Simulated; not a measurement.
# Cd (Cadmium): response to strain, displacements and fields, part 4 of 4

Aim: for Cd (Cadmium), relax the cell, tighten the relaxation for response calculations, get the zone-centre modes and compute the elastic constants.

DFT LDA, scalar-relativistic, plane waves, PAW. Earlier steps stand in the parts before.

## Step 6: Strained cells: the elastic tensor

The input, input.yaml:

```yaml
crystal:
  lattice:
    - [2.9116936059, 0.0, 0.0]
    - [-1.4558468029, 2.5216006307, 0.0]
    - [0.0, 0.0, 5.4592236338]
  atoms:
    - { symbol: Cd, position: [0.3333333333, 0.6666666667, 0.25] }
    - { symbol: Cd, position: [0.6666666667, 0.3333333333, 0.75] }
basis:
  ecutwfc: 420
kpoints:
  mp_grid: { grid: [18, 18, 8] }
hamiltonian:
  xc: lda
scf:
  occupations: { method: fermi_dirac, width: 0.15 }
output:
  forces: true
  stress: true
  eigenvalues: true
elastic:
  mode: relaxed_ion
  amplitude: 0.005
```

The run is started by

```
> dft run input.yaml --threads 1 --pin off --max-ram 2560MiB --backend cpu --events-out ev --progress --plain --runs-dir out
```

What it wrote:

```text
Warning: RAYON_NUM_THREADS=1 ignored (pool sized by the plan → 1); use --threads N
band count auto-derived: 25 (N_el = 40.0; filled up to band 20; 24 by the electrons, moments and atoms)
Engine: dft, aarch64-unknown-linux-gnu
Pseudopotentials: kind: paw
Pseudopotential: Cd, paw, valence charge 20, recommended cutoff 420 eV (normal), Cd.paw
Functional definition: SPW92
  exchange = slater_x
  correlation = pw_c
Crystal: 2 atoms, lattice volume = 40.082 Å³
Basis set: ecut = 420 eV, 787 PW (Γ)
Bands: 25, of which v1, the nominal top of the filled ones, is band 20 counted from 1 (19 counted from 0)
Symmetry: 24 space group operations
Space group: P63/mmc (ITA 194), of the structure as read, at distance tolerance 3.4e-5 Å
k-points: 185 of 2592
Non-local potential: Cd, projectors of the file, l = 0: 3, l = 1: 2, l = 2: 2, l = 3: 1
PAW form: soft (Blöchl's): semilocal exchange-correlation on the pseudo side does not see the compensation charge
PAW frozen core: Cd, regenerated for the run's functional, and the local potential with it (the file was generated under x = pbe(κ = 0.804, μ = 0.2195149727645171), c = pbe(β = 0.06672455060314922))
PAW one-centre angular grid: Cd, 590 points (default); XC on 64 Gauss nodes
Initial density: superposition of atomic densities (neutral atoms: chi_scale 0, normalization atom), corrected by the library's trained network
Initial wavefunctions: pseudopotential atomic-orbital guess
Functional: x = slater, c = lda
SCF iter   1: F=—  HF=-16235.800284 eV  |F-HF|=—  |Δ(HF+E_count)|=         —  Δρ=1.02e-2  dr2=2.95e-2  ethr=1.77e-3  ⟨swp⟩=5.2  Hψ=17906  notcnv=0
preconditioner: auto → Kerker (q_TF=auto, 2.727 Å⁻¹)  [metal: Δε(μ)=0.026 eV  Ē_g=14.387 eV  σ=0.150 eV  W_gap=0.04  n_scr=10 (ndim 8)  ℏωp=28.7 eV  f_vac=0.000  D(μ)=0.46/eV (n_scr^D=2)]
SCF iter   2: F=—  HF=-16235.791357 eV  |F-HF|=—  |Δ(HF+E_count)|=   8.93e-3  Δρ=3.30e-3  dr2=2.74e-3  ethr=7.37e-5  ⟨swp⟩=2.8  Hψ=9740  notcnv=0
SCF iter   3: F=—  HF=-16235.790551 eV  |F-HF|=—  |Δ(HF+E_count)|=   8.06e-4  Δρ=1.06e-3  dr2=1.78e-4  ethr=6.85e-6  ⟨swp⟩=2.0  Hψ=6399  notcnv=0
SCF iter   4: F=—  HF=-16235.790530 eV  |F-HF|=—  |Δ(HF+E_count)|=   2.04e-5  Δρ=1.19e-4  dr2=6.27e-6  ethr=4.44e-7  ⟨swp⟩=2.4  Hψ=7385  notcnv=0
SCF iter   5: F=—  HF=-16235.790533 eV  |F-HF|=—  |Δ(HF+E_count)|=   2.68e-6  Δρ=2.95e-5  dr2=3.78e-7  ethr=1.57e-8  ⟨swp⟩=2.4  Hψ=6699  notcnv=0
SCF iter   6: F=—  HF=-16235.790544 eV  |F-HF|=—  |Δ(HF+E_count)|=   1.14e-5  Δρ=4.33e-6  dr2=5.37e-9  ethr=9.45e-10  ⟨swp⟩=2.9  Hψ=7529  notcnv=0
SCF iter   7: F=—  HF=-16235.790544 eV  |F-HF|=—  |Δ(HF+E_count)|=  6.95e-10  Δρ=1.09e-6  dr2=3.17e-10  ethr=1.34e-11  ⟨swp⟩=2.0  Hψ=6837  notcnv=0
SCF iter   8: F=—  HF=-16235.790544 eV  |F-HF|=—  |Δ(HF+E_count)|=  3.27e-11  Δρ=1.76e-7  dr2=1.30e-11  ethr=7.92e-13 (applied; sched 1.00e-12)  ⟨swp⟩=2.5  Hψ=7904  notcnv=0
SCF iter   9: F=—  HF=-16235.790544 eV  |F-HF|=—  |Δ(HF+E_count)|=  1.82e-12  Δρ=2.30e-8  dr2=1.47e-13  ethr=3.25e-14 (applied; sched 1.00e-12)  ⟨swp⟩=2.1  Hψ=6727  notcnv=0  defer=17
SCF iter  10: F=-16235.790544 eV  HF=-16235.790544 eV  |F-HF|=7.28e-12  |Δ(HF+E_count)|=  1.82e-12  Δρ=3.21e-9  dr2=1.89e-15  ethr=1.00e-12  ⟨swp⟩=4.0  Hψ=13328  notcnv=0
SCF 1 converged in 10 iterations: F = -16235.790544 eV  dr2 = 1.89e-15
Crystal: 2 atoms, lattice volume = 39.681 Å³
Symmetry: 8 space group operations
k-points: 455 of 2592
Initial density: handed on by an earlier stage of this run
Initial wavefunctions: pseudopotential atomic-orbital guess (no wavefunctions were taken with the density)
iter 1 solved again at ethr=1.08e-3 eV; its pass at ethr=3.10e-3 eV (dr2=4.31e-1 eV) is discarded
SCF iter   1: F=—  HF=-16235.960548 eV  |F-HF|=—  |Δ(HF+E_count)|=         —  Δρ=4.34e-2  dr2=4.32e-1  ethr=1.08e-3  ⟨swp⟩=1.0  Hψ=58053  notcnv=0
preconditioner: auto → Kerker (q_TF=auto, 2.732 Å⁻¹)  [metal: Δε(μ)=0.042 eV  Ē_g=14.219 eV  σ=0.150 eV  W_gap=0.07  n_scr=10 (ndim 8)  ℏωp=28.9 eV  f_vac=0.000  D(μ)=0.43/eV (n_scr^D=2)]
SCF iter   2: F=—  HF=-16235.808385 eV  |F-HF|=—  |Δ(HF+E_count)|=   1.52e-1  Δρ=1.44e-2  dr2=4.94e-2  ethr=1.08e-3  ⟨swp⟩=2.1  Hψ=19094  notcnv=0
SCF iter   3: F=—  HF=-16235.790473 eV  |F-HF|=—  |Δ(HF+E_count)|=   1.79e-2  Δρ=4.20e-3  dr2=5.49e-3  ethr=1.24e-4  ⟨swp⟩=2.1  Hψ=23990  notcnv=0
SCF iter   4: F=—  HF=-16235.788845 eV  |F-HF|=—  |Δ(HF+E_count)|=   1.63e-3  Δρ=7.87e-4  dr2=2.40e-4  ethr=1.37e-5  ⟨swp⟩=3.0  Hψ=20502  notcnv=0
SCF iter   5: F=—  HF=-16235.788765 eV  |F-HF|=—  |Δ(HF+E_count)|=   8.00e-5  Δρ=2.26e-4  dr2=1.45e-5  ethr=6.00e-7  ⟨swp⟩=2.0  Hψ=16717  notcnv=0
SCF iter   6: F=—  HF=-16235.788754 eV  |F-HF|=—  |Δ(HF+E_count)|=   1.13e-5  Δρ=3.48e-5  dr2=2.95e-7  ethr=3.61e-8  ⟨swp⟩=2.5  Hψ=21477  notcnv=0
SCF iter   7: F=—  HF=-16235.788765 eV  |F-HF|=—  |Δ(HF+E_count)|=   1.06e-5  Δρ=4.28e-6  dr2=6.74e-9  ethr=7.38e-10  ⟨swp⟩=2.3  Hψ=19987  notcnv=0
SCF iter   8: F=—  HF=-16235.788765 eV  |F-HF|=—  |Δ(HF+E_count)|=  5.06e-10  Δρ=8.78e-7  dr2=3.15e-10  ethr=1.68e-11  ⟨swp⟩=1.6  Hψ=11859  notcnv=0
SCF iter   9: F=—  HF=-16235.788765 eV  |F-HF|=—  |Δ(HF+E_count)|=  4.37e-11  Δρ=1.40e-7  dr2=5.78e-12  ethr=7.88e-13 (applied; sched 1.00e-12)  ⟨swp⟩=2.6  Hψ=15631  notcnv=0
SCF iter  10: F=—  HF=-16235.788765 eV  |F-HF|=—  |Δ(HF+E_count)|=  1.82e-12  Δρ=2.95e-8  dr2=2.42e-13  ethr=1.45e-14 (applied; sched 1.00e-12)  ⟨swp⟩=2.0  Hψ=13823  notcnv=0  defer=43
SCF iter  11: F=-16235.788765 eV  HF=-16235.788765 eV  |F-HF|=7.28e-12  |Δ(HF+E_count)|=  1.82e-12  Δρ=5.19e-9  dr2=9.12e-15  ethr=1.00e-12  ⟨swp⟩=3.7  Hψ=32084  notcnv=0
SCF 2 converged in 11 iterations: F = -16235.788765 eV  dr2 = 9.12e-15
relax step   1: F+E_penalty+E_count = -16235.78876454 eV  Δ(F+E_penalty+E_count) = +0.000e0 eV  max|allowed force component| = 5.197e-3 eV/Å  Δτ_max = 0.0000 Å  (11 SCF iters, accepted)
[... from here on, the SCF cycles and remarks between the steps are left out ...]
relax step   2: F+E_penalty+E_count = -16235.78880432 eV  Δ(F+E_penalty+E_count) = -3.979e-5 eV  max|allowed force component| = 8.676e-4 eV/Å  Δτ_max = 0.0066 Å  (8 SCF iters, accepted)
relax step   3: F+E_penalty+E_count = -16235.78880549 eV  Δ(F+E_penalty+E_count) = -1.164e-6 eV  max|allowed force component| = 1.569e-5 eV/Å  Δτ_max = 0.0013 Å  (8 SCF iters, accepted)
relax step   1: F+E_penalty+E_count = -16235.79011528 eV  Δ(F+E_penalty+E_count) = +0.000e0 eV  max|allowed force component| = 2.682e-3 eV/Å  Δτ_max = 0.0000 Å  (10 SCF iters, accepted)
relax step   2: F+E_penalty+E_count = -16235.79012623 eV  Δ(F+E_penalty+E_count) = -1.095e-5 eV  max|allowed force component| = 3.710e-5 eV/Å  Δτ_max = 0.0042 Å  (8 SCF iters, accepted)
relax step   1: F+E_penalty+E_count = -16235.79014095 eV  Δ(F+E_penalty+E_count) = +0.000e0 eV  max|allowed force component| = 2.817e-3 eV/Å  Δτ_max = 0.0000 Å  (10 SCF iters, accepted)
relax step   2: F+E_penalty+E_count = -16235.79015314 eV  Δ(F+E_penalty+E_count) = -1.219e-5 eV  max|allowed force component| = 6.336e-6 eV/Å  Δτ_max = 0.0043 Å  (8 SCF iters, accepted)
relax step   1: F+E_penalty+E_count = -16235.78898501 eV  Δ(F+E_penalty+E_count) = +0.000e0 eV  max|allowed force component| = 5.730e-3 eV/Å  Δτ_max = 0.0000 Å  (11 SCF iters, accepted)
relax step   2: F+E_penalty+E_count = -16235.78903564 eV  Δ(F+E_penalty+E_count) = -5.063e-5 eV  max|allowed force component| = 6.233e-6 eV/Å  Δτ_max = 0.0088 Å  (9 SCF iters, accepted)
relax step   1: F+E_penalty+E_count = -16235.79033069 eV  Δ(F+E_penalty+E_count) = +0.000e0 eV  max|allowed force component| = 3.404e-4 eV/Å  Δτ_max = 0.0000 Å  (10 SCF iters, accepted)
relax step   2: F+E_penalty+E_count = -16235.79033085 eV  Δ(F+E_penalty+E_count) = -1.671e-7 eV  max|allowed force component| = 8.298e-5 eV/Å  Δτ_max = 0.0004 Å  (6 SCF iters, accepted)
relax step   3: F+E_penalty+E_count = -16235.79033086 eV  Δ(F+E_penalty+E_count) = -1.048e-8 eV  max|allowed force component| = 3.597e-5 eV/Å  Δτ_max = 0.0001 Å  (6 SCF iters, accepted)
relax step   1: F+E_penalty+E_count = -16235.79049160 eV  Δ(F+E_penalty+E_count) = +0.000e0 eV  max|allowed force component| = 8.549e-5 eV/Å  Δτ_max = 0.0000 Å  (10 SCF iters, accepted)
relax step   2: F+E_penalty+E_count = -16235.79049161 eV  Δ(F+E_penalty+E_count) = -1.069e-8 eV  max|allowed force component| = 4.455e-5 eV/Å  Δτ_max = 0.0001 Å  (6 SCF iters, accepted)
relax step   1: F+E_penalty+E_count = -16235.79049160 eV  Δ(F+E_penalty+E_count) = +0.000e0 eV  max|allowed force component| = 8.549e-5 eV/Å  Δτ_max = 0.0000 Å  (10 SCF iters, accepted)
relax step   2: F+E_penalty+E_count = -16235.79049161 eV  Δ(F+E_penalty+E_count) = -1.053e-8 eV  max|allowed force component| = 2.071e-5 eV/Å  Δτ_max = 0.0001 Å  (6 SCF iters, accepted)
relax step   1: F+E_penalty+E_count = -16235.79033069 eV  Δ(F+E_penalty+E_count) = +0.000e0 eV  max|allowed force component| = 3.404e-4 eV/Å  Δτ_max = 0.0000 Å  (10 SCF iters, accepted)
relax step   2: F+E_penalty+E_count = -16235.79033085 eV  Δ(F+E_penalty+E_count) = -1.671e-7 eV  max|allowed force component| = 8.298e-5 eV/Å  Δτ_max = 0.0004 Å  (6 SCF iters, accepted)
relax step   3: F+E_penalty+E_count = -16235.79033086 eV  Δ(F+E_penalty+E_count) = -1.048e-8 eV  max|allowed force component| = 3.597e-5 eV/Å  Δτ_max = 0.0001 Å  (6 SCF iters, accepted)
iter 1 solved again at ethr=1.00e-12 eV; its pass at ethr=3.10e-3 eV (dr2=2.01e-14 eV) is discarded
SCF iter   1: F=—  HF=-16235.790331 eV  |F-HF|=—  |Δ(HF+E_count)|=         —  Δρ=7.80e-9  dr2=1.74e-14  ethr=1.00e-12  ⟨swp⟩=2.9  Hψ=81328  notcnv=0
SCF iter   2: F=-16235.790331 eV  HF=-16235.790331 eV  |F-HF|=0.00e0  |Δ(HF+E_count)|=  5.46e-12  Δρ=5.13e-9  dr2=7.80e-15  ethr=1.00e-12  ⟨swp⟩=3.2  Hψ=43475  notcnv=0
SCF 32 converged in 2 iterations: F = -16235.790331 eV  dr2 = 7.80e-15
SCF converged after 10 iterations
Free energy (F): -16235.790544 eV
Harris-Foulkes:  -16235.790544 eV  (|F-HF|=7.28e-12)
Internal energy: -16235.755272 eV  (E = F + TS)
E sigma→0 (E₀):  -16235.772908 eV
Entropy (-TS):   -0.035272 eV (-17.636 meV/atom)
Fermi energy:    15.825487 eV
--- Per-component energies (eV) ---
  E_band       = -748.759909
  E_kinetic    = 1011.700272
  E_local      = -5638.795581  (includes V_loc(G=0)·N_el)
  E_nonlocal   = 78.576074
  E_hartree    = 2661.542392
  E_xc         = -353.018726
  E_vxc        = -445.364744  (∫ρ·V_xc dr)
  E_paw        = -7891.737709  (= ΣΔE_a)
  E_vpaw       = -1077.960732  (= ΣTr[D̂ρ^β])
  E_aug_tail   = 0.000020  (compensation charges beyond the density's cutoff)
  E_ewald      = -6105.555152
  E_core_change = 1.533138  (= ΣΔE_core)
  E_smearing   = -0.035272  (= −TS)
  E_closure    = 0.000000  (closes the sum)
  Σ components = -16235.790544   (vs F -16235.790544, Δ=0.00e0)
--- Forces (eV/Å), atoms counted from 1 ---
  atom   1  Cd    -0.00000000     0.00000000     0.00000000
  atom   2  Cd     0.00000000    -0.00000000     0.00000000
  max |Σ_I F_I| component: 0.00e0 eV/Å
--- Stress (GPa, compression-positive) ---
       -0.001858      -0.000000       0.000000
       -0.000000      -0.001858       0.000000
        0.000000       0.000000       0.001660
  P = ⅓ Tr σ = -0.0007 GPa (-0.007 kbar)
--- Band table (eV; the first three rows and the last of 185) ---
  k-point 0: bands = ["-87.2200", "-87.2182", "-48.3599", "-48.3312", "-48.3136", "-48.3136", "-48.3105", "-48.3105", "5.5845", "5.8761", "6.3675", "6.3675", "6.3743", "6.4309", "6.4309", "6.9791", "6.9791", "7.2882", "7.2882", "12.3963", "12.7988", "26.5728", "29.7315", "30.9876", "31.0015"]
  k-point 1: bands = ["-87.2199", "-87.2182", "-48.3588", "-48.3323", "-48.3135", "-48.3135", "-48.3106", "-48.3106", "5.5964", "5.8699", "6.3663", "6.3663", "6.4257", "6.4257", "6.4694", "6.9946", "6.9946", "7.2793", "7.2793", "11.1615", "14.1929", "25.6626", "29.7431", "30.8676", "31.0596"]
  k-point 2: bands = ["-87.2197", "-87.2184", "-48.3557", "-48.3354", "-48.3132", "-48.3132", "-48.3110", "-48.3110", "5.6300", "5.8442", "6.3650", "6.3650", "6.4119", "6.4119", "6.7627", "7.0366", "7.0366", "7.2531", "7.2531", "9.9149", "15.9149", "23.8245", "29.7603", "30.5804", "31.2312"]
  k-point 184: bands = ["-87.2124", "-87.2124", "-48.3639", "-48.3639", "-48.3621", "-48.3621", "-48.3351", "-48.3351", "6.1417", "6.1417", "6.3495", "6.3495", "6.5802", "6.5802", "6.7253", "6.7253", "7.2674", "7.2674", "16.7817", "16.7817", "17.4181", "17.4181", "17.6867", "17.6867", "26.0251"]
--- Elastic constants: 3 strain directions × 4 members + reference (group order 24) ---
  dense FFT box of the reference and of every strained cell: 20×20×40
  strains applied: 11, 33, 23; error gains: componentwise 1.00 (the most a stress slope's error grows in a printed constant), spectral 1.41 (1 for all six strains in a standard setting)
  C = ∂σ_k/∂η_j (tension-positive GPa; Voigt order 11 22 33 23 13 12):
       129.353     61.943     51.366      0.000      0.000      0.000
        61.943    129.353     51.366      0.000      0.000      0.000
        51.379     51.379     61.546      0.000      0.000      0.000
         0.000      0.000      0.000     17.178     -0.000      0.000
         0.000      0.000      0.000      0.000     17.178      0.000
         0.000     -0.000     -0.000      0.000      0.000     33.705
  reference stress σ⁰ (GPa):      0.002      0.002     -0.002     -0.000     -0.000      0.000
  C* (energy form; C + prestress term) asymmetry max|C*_kj − C*_jk| = 9.774e-3 GPa — a small one proves nothing (zero by symmetry where the batch's group is 432, −43m or m−3m); a large one is finite-difference/SCF noise where every solve meets its electron count
  moduli (Voigt/Reuss/Hill, GPa): K = 72.18/59.64/65.91   G = 23.98/20.62/22.30   E = 60.13   ν = 0.348
  mechanically stable: yes (min eigenvalue of sym C = 17.18 GPa)
  harmonic check of the ions' relaxations: strain 23: 1 pair too noisy to judge
  the stresses are not corrected for the forces that the relaxations left standing (`elastic.f_tol`)
  strain η (Voigt 11):  stress-route row diagonal C_11 = 129.35 GPa, energy-path curvature d²(F+E_count+ΔE)/dδ²/Ω₀ = 129.36 GPa
    cells at ±δ against ±2δ: C11 129.62 and 130.40 GPa, apart by 0.61 % of the column's largest entry
         δ    σ_11 (GPa)             F (eV)   n_scf  n_hpsi   n_pw
    -1.000e-2      -1.4441      -16235.7888055       2   88092    791   relax 3 steps, max|allowed force component| 1.57e-5 eV/Å
    -5.000e-3      -0.6819      -16235.7901262       2   88212    799   relax 2 steps, max|allowed force component| 3.71e-5 eV/Å
     5.000e-3       0.6143      -16235.7901531       2   88409    812   relax 2 steps, max|allowed force component| 6.34e-6 eV/Å
     1.000e-2       1.1640      -16235.7890356       2   89794    812   relax 2 steps, max|allowed force component| 6.23e-6 eV/Å
  strain η (Voigt 33):  stress-route row diagonal C_33 = 61.55 GPa, energy-path curvature d²(F+E_count+ΔE)/dδ²/Ω₀ = 61.56 GPa
    cells at ±δ against ±2δ: C33 61.63 and 61.89 GPa, apart by 0.42 % of the column's largest entry
         δ    σ_33 (GPa)             F (eV)   n_scf  n_hpsi   n_pw
    -1.000e-2      -0.6522      -16235.7897426       9   86653    796   relax 0 steps, max|allowed force component| 6.01e-17 eV/Å
    -5.000e-3      -0.3176      -16235.7903475       5   64408    800   relax 0 steps, max|allowed force component| 8.33e-17 eV/Å
     5.000e-3       0.2987      -16235.7903585       4   58118    804   relax 0 steps, max|allowed force component| 1.20e-16 eV/Å
     1.000e-2       0.5856      -16235.7898053       7   70384    813   relax 0 steps, max|allowed force component| 3.70e-17 eV/Å
  strain η (Voigt 23):  stress-route row diagonal C_44 = 17.18 GPa, energy-path curvature d²(F+E_count+ΔE)/dδ²/Ω₀ = 17.18 GPa
    cells at ±δ against ±2δ: C44 17.17 and 17.14 GPa, apart by 0.16 % of the column's largest entry
         δ    σ_23 (GPa)             F (eV)   n_scf  n_hpsi   n_pw
    -1.000e-2      -0.1714      -16235.7903309       2  134487    800   relax 3 steps, max|allowed force component| 3.60e-5 eV/Å
    -5.000e-3      -0.0858      -16235.7904916       2  134374    801   relax 2 steps, max|allowed force component| 4.46e-5 eV/Å
     5.000e-3       0.0859      -16235.7904916       2  134864    801   relax 2 steps, max|allowed force component| 2.07e-5 eV/Å
     1.000e-2       0.1714      -16235.7903309       2  134523    800   relax 3 steps, max|allowed force component| 3.60e-5 eV/Å
```

It took 10 min on 1 thread of Arm Neoverse V1, shared host; peak memory 0.77 GiB.

Derived from the tensor and the density, 9.314 g/cm³, with v_l = √((B+4G/3)/ρ), v_t = √(G/ρ), v_m = [(2/v_t³+1/v_l³)/3]^(−1/3) and Θ = (ħ/k_B)·v_m·(6π²n/V)^(1/3):

| quantity | value |
| --- | --- |
| bulk modulus B | 65.9 GPa |
| shear modulus G | 22.3 GPa |
| B/G | 2.96 |
| universal anisotropy index | 1.02 |
| sound speeds v_l, v_t | 3205, 1547 m/s |
| Debye temperature Θ | 191 K |

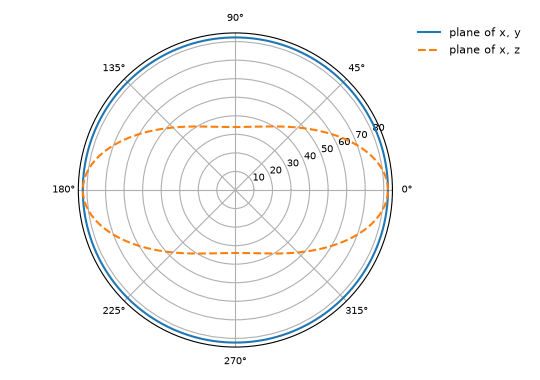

Young's modulus (GPa, as the radius) by direction in planes through the Cartesian axes; the angle runs from the first direction named to the second, and planes that repeat another are left out.

## Step 7: Outcome

This closing draws on all 4 parts. Changes of volume or cell count from the first structure of part 1.

```
                    quantity                                                                       value
                relaxed cell  a = 2.912 Å, b = 2.912 Å, c = 5.459 Å, α = 90.00°, β = 90.00°, γ = 120.00°
        space group (0.01 Å)                                                          P6_3/mmc (No. 194)
                      volume                                                               20.04 Å³/atom
          optical modes at Γ                                                              40 to 103 cm⁻¹
 C11, C12, C44 (relaxed-ion)                                                             129, 62, 17 GPa
 C33, C13, C66 (relaxed-ion)                                                              62, 51, 34 GPa
B, G, E (Hill) (relaxed-ion)                                                              66, 22, 60 GPa
 Poisson ratio (relaxed-ion)                                                                        0.35
           Debye temperature                                                                       191 K
```

What this shows: The relaxed volume is 7.2 % smaller than at the start. LDA usually gives cells that are too small. All optical modes at Γ are real, so no distortion that keeps the cell lowers the energy to second order; that says nothing of other wave vectors. The tensor is positive definite (least eigenvalue 17 GPa), so the crystal resists every homogeneous strain. B/G = 2.96 lies over 1.75, which by Pugh's rule of thumb suggests ductile behaviour; Young's modulus ranges from about 34 to 82 GPa with direction. In a metal such response values depend on mesh and smearing, which were not converged here.
